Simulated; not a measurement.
# Charge states of V_F in NaF

An F vacancy (V_F) in NaF (Fm3̄m), in a supercell of 54 atoms, by PBEsol. Zero on the horizontal axis is the valence edge.

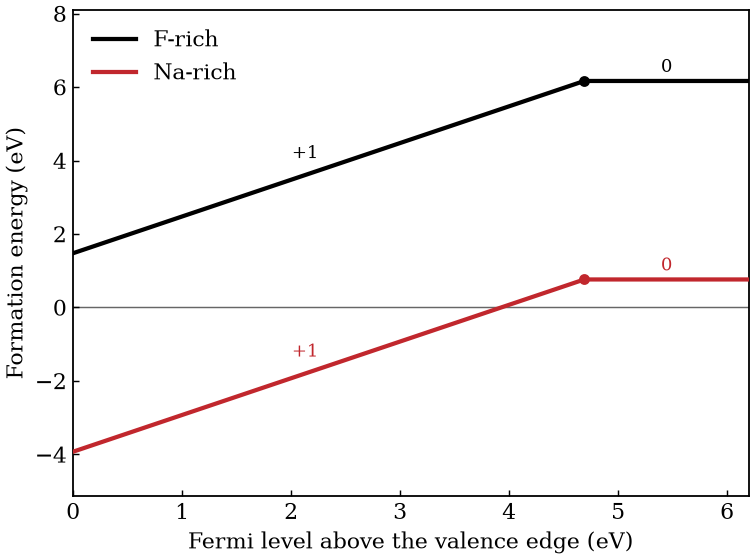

As the Fermi level rises through the gap, the lowest state goes +1 → 0. The transition level is ε(+1/0) = 4.69 eV above the valence edge. Going from F-rich to Na-rich conditions lowers all formation energies by 5.41 eV and leaves the transition levels where they are. Under Na-rich conditions the energy falls below zero for some positions of the Fermi level, where the crystal would take up the defect by itself. Compounds other than the host aren't considered in these limits. Charge states from +1 to 0 were run. The corrections for finite cell size reach 0.33 eV. The gap of 6.20 eV is that of PBEsol, which is as a rule too small; with a hybrid functional levels can move by an eV or more too.

Values given without a source come from calculations.

Wall times in the study that this comes from, which may hold more runs than are used here, all on 4 threads of Arm Neoverse V2, shared host:

| run | level | formula | atoms | charge | k-mesh | cutoff | wall time |
| --- | --- | --- | --- | --- | --- | --- | --- |
| SCF | PBEsol | NaF | 2 | 0 | 10×10×10 | 420 eV | 3.5 s |
| SCF | PBEsol | NaF | 54 | 0 | 1×1×1 | 420 eV | 2.2 s |
| relaxation of atoms | PBEsol, spin-polarised | Na27F26 | 53 | 0 | 1×1×1 | 420 eV | 26 s |
| relaxation of atoms | PBEsol | Na27F26 | 53 | +1 | 1×1×1 | 420 eV | 13 s |
| SCF | PBEsol | NaF | 2 | 0 | 3×3×3 | 420 eV | 0.2 s |
| SCF and fields at the nuclei, from a saved state | PBEsol, spin-polarised | Na27F26 | 53 | 0 | 1×1×1 | 420 eV | 10 s |
| SCF, from a saved state | PBEsol | Na27F26 | 53 | +1 | 1×1×1 | 420 eV | 2.9 s |
| SCF, from a saved state | PBEsol, spin-polarised | Na27F26 | 53 | 0 | 1×1×1 | 420 eV | 10 s |
| SCF and bands | PBEsol | NaF | 2 | 0 | 3×3×3 | 420 eV | 0.4 s |
| place-levels (post-processing) | PBEsol | Na27F26 | 53 | 0 | – | – | 0.17 s |

Each time is that of one step. Some steps read the files of earlier runs, which need not all be listed here.
